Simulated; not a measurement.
BW2S4 (slab)

```yaml
crystal:
  lattice:
    - [3.15720, 0.00000, 0.00000]
    - [-1.57860, 2.73422, 0.00000]
    - [0.00000, 0.00000, 28.18457]
  atoms:
    - { symbol: S, position: [0.33333, 0.66667, 0.30158] }
    - { symbol: W, position: [0.66667, 0.33333, 0.35740] }
    - { symbol: S, position: [0.33333, 0.66667, 0.41318] }
    - { symbol: S, position: [0.00000, 0.00000, 0.51714] }
    - { symbol: W, position: [0.33333, 0.66667, 0.57300] }
    - { symbol: S, position: [0.00000, 0.00000, 0.62898] }
    - { symbol: B, position: [0.00000, 0.00000, 0.72671] }
```

Not relaxed (largest force 0.5 eV/Å); the program warned that a starting moment wasn't kept; spin-polarised, but the moments vanished.

Method: DFT PBE+D3(BJ), scalar-relativistic, plane waves, PAW.

The density is the valence pseudo-density of a PAW calculation; it isn't the true density close to the nuclei.

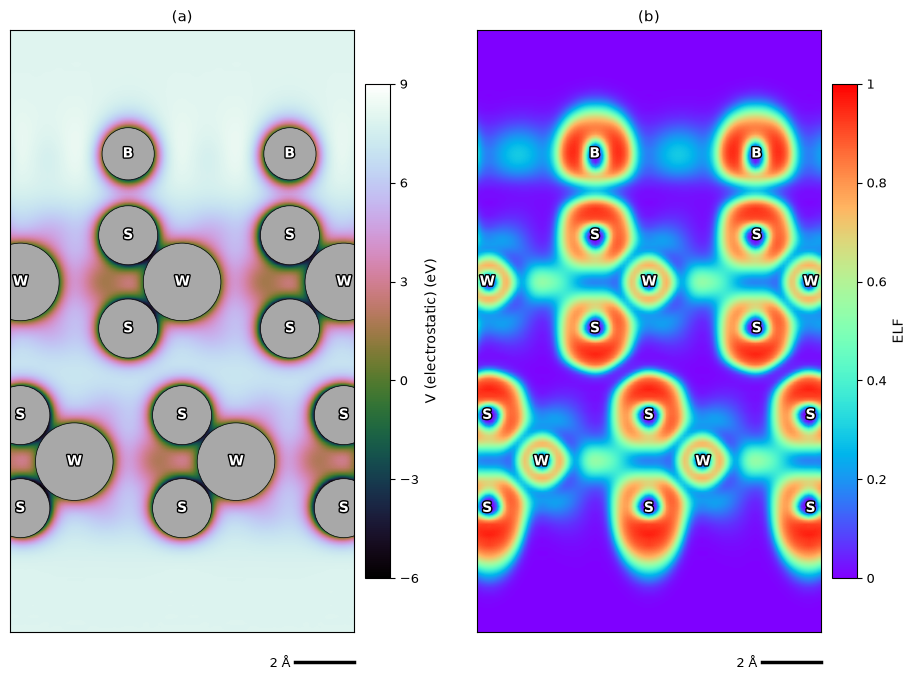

Figure 1. (a) electrostatic potential energy of an electron; (b) electron localisation function on the (110) plane of the calculation cell, a cut from vacuum to vacuum. Grey discs cover the atomic cores in the potential map.

What do the fields say about this system?

The section cuts through S, W and B sites. W–S (2.41 Å): the ELF peaks at about 0.85 in the valence shell of S, 0.8 Å from its nucleus, and is about 0.50 at the midpoint. B–S (2.75 Å): the ELF peaks at about 0.95 in the valence shell of S, 0.9 Å from its nucleus, and drops to about 0.30 between the two atoms. The features right at W lie inside the PAW spheres, where the map follows smoothed inner orbitals and isn't to be read closely.

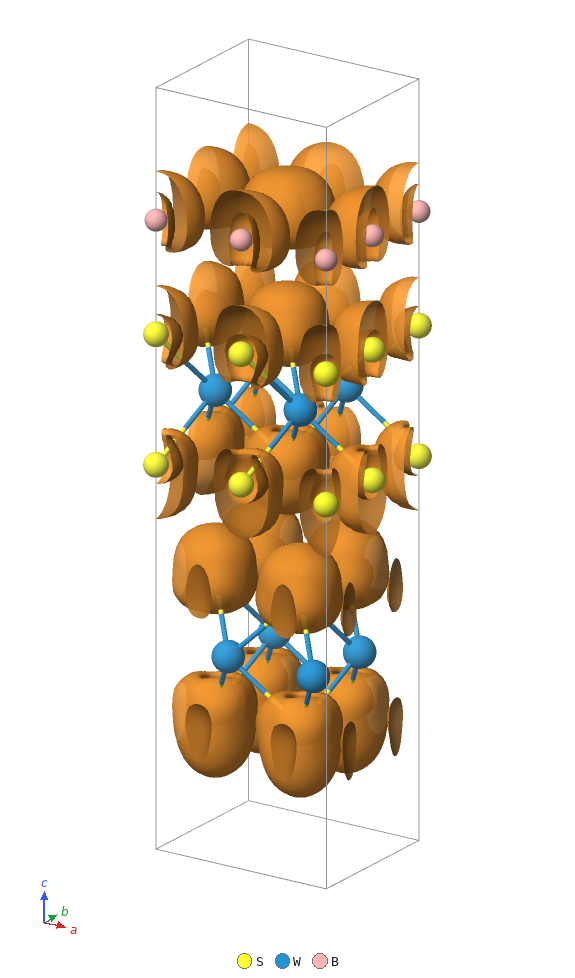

Figure 2. Isosurface of the ELF at 0.75 (orange), seen slightly off an axis. Core shells and regions of very low density are left out. Sticks mark near contacts.

Where are the electrons localised?

The surface consists of one region wrapped around B (its valence shell) and four regions wrapped around S (the valence shell of each), counted in one cell of 7 atoms. Counts are for one cell; the picture repeats the cell along the surface.

Metal or insulator at this level of theory?

It is metallic or semimetallic at this level of theory: no gap opens.

Run time: the PBE+D3(BJ) single point behind this (7 atoms in its input) took 11 s of wall time on 2 threads of Intel Xeon 6975P-C (Granite Rapids), with a peak memory of 0.64 GiB. Command: `dft run input.yaml --threads 2 --pin off --max-ram 5120MiB --backend cpu --events-out ev --progress --plain --runs-dir out`. The host was shared with other jobs. The program was a development build.
